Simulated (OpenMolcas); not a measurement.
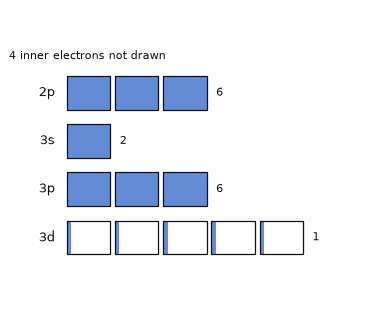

Fig. 1: The outer shells of the leading configuration of the lowest level: a box for each of the 2l + 1 orbitals, shaded by the share of the shell that is filled, with the electron count at the right.

# Multiconfigurational calculation for Ti³⁺

System: Ti³⁺, among 6 point charges of −2 e at 1.88 Å, octahedron (Oh), whose field is part of the energies.
Method: state-averaged CASSCF, active space 1 electron in the shell 3d, basis ANO-RCC-VTZP, DKH2 scalar Hamiltonian, spin-orbit coupling by RASSI with atomic mean-field integrals (OpenMolcas).

The input:
```
&GATEWAY
Coord
1

Ti 0.0 0.0 0.0
Basis=ANO-RCC-VTZP
Group=XYZ
NoMove
AngMom=0.0 0.0 0.0
AMFI
XField
3 Angstrom 0
1.880000 0.000000 0.000000 -2.000000
0.000000 1.880000 0.000000 -2.000000
0.000000 0.000000 1.880000 -2.000000
&SEWARD
&RASSCF
FileOrb=start.orb
Symmetry=1
Spin=2
nActEl=1 0 0
Inactive=3 6
Ras2=5 0
CIRoot=5 5 1
SDav=5
CIMx=300
Iter=120 100
PrWF=0.3
OrbListing=Nothing
MaxOrb=0
SupSym
1
15 4 5 6 7 8 12 13 14 15 16 17 18 19 20 21
0
LevShft=1.5
>>> COPY $Project.JobIph JOB001
&RASSI
NrOfJobIphs=1 5
1 2 3 4 5
IphNames
JOB001
EJob
SpinOrbit
DIPRint=1.0
SOCoupling=1000.0
Subsets=2
Property=9
'ANGMOM' 1 'ANGMOM' 2 'ANGMOM' 3 'MLTPL  1' 1 'MLTPL  1' 2 'MLTPL  1' 3
'AMFI' 1 'AMFI' 2 'AMFI' 3
SOProperty=3
'ANGMOM' 1 'ANGMOM' 2 'ANGMOM' 3
```

The file start.orb holds starting orbitals from an earlier step. A driver script formed the levels outside the program, from RASSI's spin-orbit matrix and the active-space energies, averaged over the components of each term or state.

The program's output (extracts):
```
--- SEWARD ---
Basis set label: TI.ANO-RCC...6S5P3D2F1G.

      Electronic valence basis set:
      ------------------
      Associated Effective Charge  22.000000 au
      Associated Actual Charge     22.000000 au
      Nuclear Model: Point charge

      Shell  nPrim  nBasis  Cartesian Spherical Contaminant
         s      21       6        X
         p      15       5        X
         d      10       3                 X
         f       6       2                 X
         g       4       1                 X
                  Relativistic Douglas-Kroll-Hess integrals:
                    - DKH order of Hamiltonian: 2
                    - DKH order of Properties : 0
                  Atomic mean-field integrals
--- RASSCF ---
Wave function specifications:
      -----------------------------

      Number of closed shell electrons          18
      Number of electrons in active shells       1
      Max number of holes in RAS1 space          0
      Max nr of electrons in RAS3 space          0
      Number of inactive orbitals                9
      Number of active orbitals                  5
      Number of secondary orbitals              45
      Spin quantum number                      0.5
      State symmetry                             1
Orbital specifications:
      -----------------------

      Symmetry species                           1   2
                                                ag  au
      Frozen orbitals                            0   0
      Inactive orbitals                          3   6
      Active orbitals                            5   0
      RAS1 orbitals                              0   0
      RAS2 orbitals                              5   0
      RAS3 orbitals                              0   0
      Secondary orbitals                        22  23
      Deleted orbitals                           0   0
      Number of basis functions                 30  29
      Number of CSFs                             5
      Number of root(s) required                 5
      Iter CI   SX   CI       RASSCF       Energy    max ROT     max BLB   max BLB  Level Ln srch  Step   QN
          iter iter root      energy       change     param      element    value   shift minimum  type update
 Nr of preliminary CI iterations:   1
        1   1    9    0  -861.14914264    0.00E+00  -1.33E-01*   5  11 2 -2.36E-01*  1.04   0.00    SX    NO
        2   1    9    0  -861.21376375   -6.46E-02* -6.34E-02    5  14 2 -3.63E-02*  1.09   0.00    SX    NO
        3   1    9    0  -861.21984066   -6.08E-03*  3.57E-02    6  15 2 -1.43E-02*  1.11   0.00    SX    NO
        4   1    8    0  -861.22146467   -1.62E-03* -2.03E-02    6  14 1  6.28E-03*  1.11   0.00    SX    NO
        5   1    8    0  -861.22198521   -5.21E-04* -2.58E-02    8  16 1  3.54E-03*  1.12   2.39    LS   YES
        6   1    8    0  -861.22224933   -2.64E-04* -3.87E-03    6  15 2  2.46E-03*  1.13   1.09    QN   YES
        7   1    7    0  -861.22227246   -2.31E-05*  3.94E-03    6  15 2  1.17E-03*  1.13   2.04    LS   YES
        8   1    7    0  -861.22228057   -8.10E-06* -2.25E-03    8  16 1 -5.00E-04*  1.13   1.02    QN   YES
        9   1    7    0  -861.22228626   -5.69E-06* -1.84E-03    6  15 2 -4.93E-04*  1.13   1.82    LS   YES
       10   1    7    0  -861.22228772   -1.46E-06* -8.96E-04    6  15 2 -7.69E-04*  1.13   1.01    QN   YES
       11   1    7    0  -861.22228875   -1.03E-06*  5.89E-04    6  15 2 -3.03E-04*  1.13   1.66    LS   YES
       12   1    5    0  -861.22228894   -1.93E-07*  1.71E-05    3   9 1 -5.19E-05   1.13   1.00    QN   YES
       13   1    5    0  -861.22228894   -2.37E-09  -6.25E-06    3   9 1 -1.84E-05   1.13   1.46    QN   YES
      Convergence after 13 iterations
       14   1    5    0  -861.22228894   -3.38E-10  -6.25E-06    6  19 2 -9.94E-07   1.13   1.46    QN   YES
      Natural orbitals and occupation numbers for root  1
      sym 1:   1.000000   0.000000  -0.000000   0.000000   0.000000
      Natural orbitals and occupation numbers for root  2
      sym 1:  -0.000000   1.000000  -0.000000   0.000000   0.000000
      Natural orbitals and occupation numbers for root  3
      sym 1:  -0.000000   1.000000  -0.000000  -0.000000   0.000000
::    RASSCF root number  1 Total energy:   -861.24091626
::    RASSCF root number  2 Total energy:   -861.24091626
::    RASSCF root number  3 Total energy:   -861.24091626
::    RASSCF root number  4 Total energy:   -861.19434796
::    RASSCF root number  5 Total energy:   -861.19434796
--- RASSI ---
SPIN-FREE ENERGIES:
  (Shifted by EMIN (a.u.) =       -861.2409162630)

 SF State       Relative EMIN(au)   Rel lowest level(eV)    D:o, cm**(-1)      L_eff

     1             0.0000000000        0.0000000000              0.0000         2.0
     2             0.0000000000        0.0000000000              0.0000         2.0
     3             0.0000000000        0.0000000000              0.0000         2.0
     4             0.0465682987        1.2671879623          10220.5602         2.0
     5             0.0465682987        1.2671879623          10220.5602         2.0
     Dipole printing threshold changed to   1.00000000E+00
Eigenvalues of complex Hamiltonian:
   -----------------------------------
  (Shifted by EMIN (a.u.) =       -861.2409162630)

 SO State       Relative EMIN(au)   Rel lowest level(eV)    D:o, cm**(-1)     J-value

     1            -0.0003233279        0.0000000000              0.0000         1.7
     2            -0.0003233279        0.0000000000              0.0000         1.6
     3            -0.0003233279        0.0000000000              0.0000         1.4
     4            -0.0003233279        0.0000000000              0.0000         1.3
     5             0.0006184306        0.0256265526            206.6921         2.0
     6             0.0006184306        0.0256265526            206.6921         2.0
     7             0.0465824112        1.2763701836          10294.6198         1.1
     8             0.0465824112        1.2763701836          10294.6198         1.1
     9             0.0465824112        1.2763701836          10294.6198         2.1
    10             0.0465824112        1.2763701836          10294.6198         2.1
Weights of the five most important spin-orbit-free states for each spin-orbit state.

 SO State  Total energy (au)           Spin-free states, spin, and weights
 -------------------------------------------------------------------------------------------------------
    1        -0.000323       3 0.5  0.6665    2 0.5  0.1666    1 0.5  0.1666    4 0.5  0.0002    5 0.5  0.0001
    2        -0.000323       2 0.5  0.5310    1 0.5  0.2775    3 0.5  0.1912    4 0.5  0.0002    5 0.5  0.0001
    3        -0.000323       3 0.5  0.4752    1 0.5  0.3889    2 0.5  0.1356    5 0.5  0.0002    4 0.5  0.0001
    4        -0.000323       1 0.5  0.5000    2 0.5  0.4997    5 0.5  0.0002    4 0.5  0.0001    3 0.5  0.0000
    5         0.000618       3 0.5  0.3333    1 0.5  0.3333    2 0.5  0.3333    4 0.5  0.0000    5 0.5  0.0000
    6         0.000618       1 0.5  0.3333    2 0.5  0.3333    3 0.5  0.3333    4 0.5  0.0000    5 0.5  0.0000
    7         0.046582       5 0.5  0.9997    1 0.5  0.0002    3 0.5  0.0001    2 0.5  0.0001    4 0.5  0.0000
    8         0.046582       5 0.5  0.9997    1 0.5  0.0002    3 0.5  0.0001    2 0.5  0.0001    4 0.5  0.0000
    9         0.046582       4 0.5  0.9997    2 0.5  0.0002    3 0.5  0.0002    1 0.5  0.0000    5 0.5  0.0000
   10         0.046582       4 0.5  0.9997    2 0.5  0.0002    3 0.5  0.0002    1 0.5  0.0000    5 0.5  0.0000
 -------------------------------------------------------------------------------------------------------
```

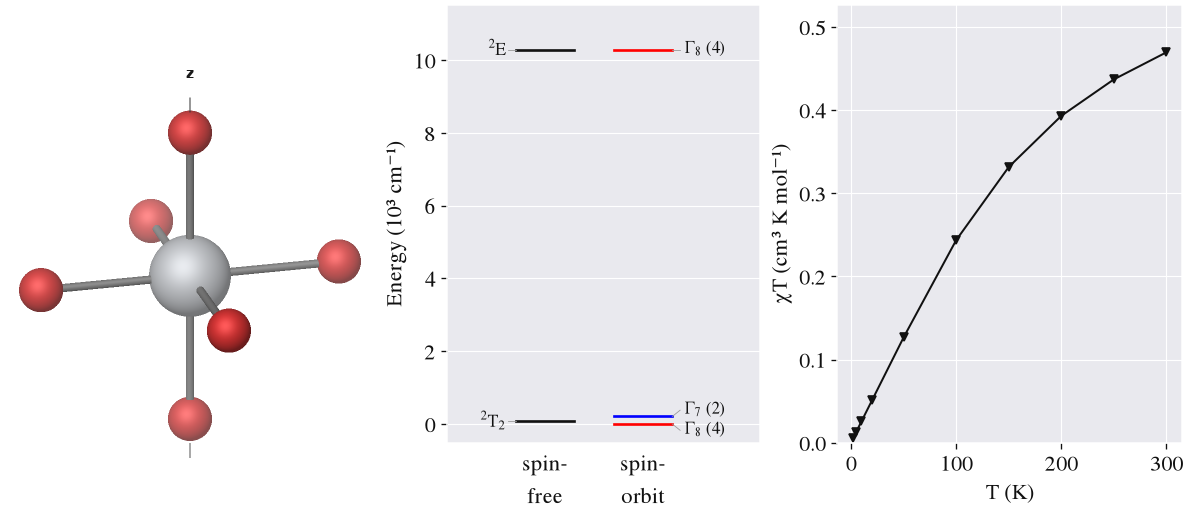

Fig. 2: Ti³⁺ (3d) among 6 point charges of −2 e at 1.88 Å, arranged as: octahedron (Oh), with its levels and susceptibility. Labels give the representation in O, Td, D4 or D3 as the site allows (double group for half-integer spin) where it could be assigned and, in brackets, the degeneracy; spin-free states, where drawn, share the zero of the spin-orbit levels. Powder susceptibility by Van Vleck's formula. The ground level is Γ₈, 4-fold degenerate, 100 % from states of spin multiplicity 2. The next level lies at 207 cm⁻¹ (Γ₇). The lowest spin-free state is ²T₂, from the free-ion D term; of the same spin there follows at 10,200 cm⁻¹ (²E) above it. A ligand-field fit to the spin-free states gives |10Dq| = 10,200 cm⁻¹. χT is 0.00561 cm³ K mol⁻¹ at 2 K and 0.470 at 300 K, an effective moment of 1.94 μB.

Results in brief:

```tsv
quantity	value
outcome	converged
energy of the lowest spin-free term	−861.24092 hartree
energy of the lowest spin-orbit level	−861.24124 hartree
largest spread among components of a term	0.0 cm⁻¹
hardware	1 CPU thread, shared host
wall time	11 s
```

Notes:

Limits: point charges lack covalency, field too small at true ligand charges.
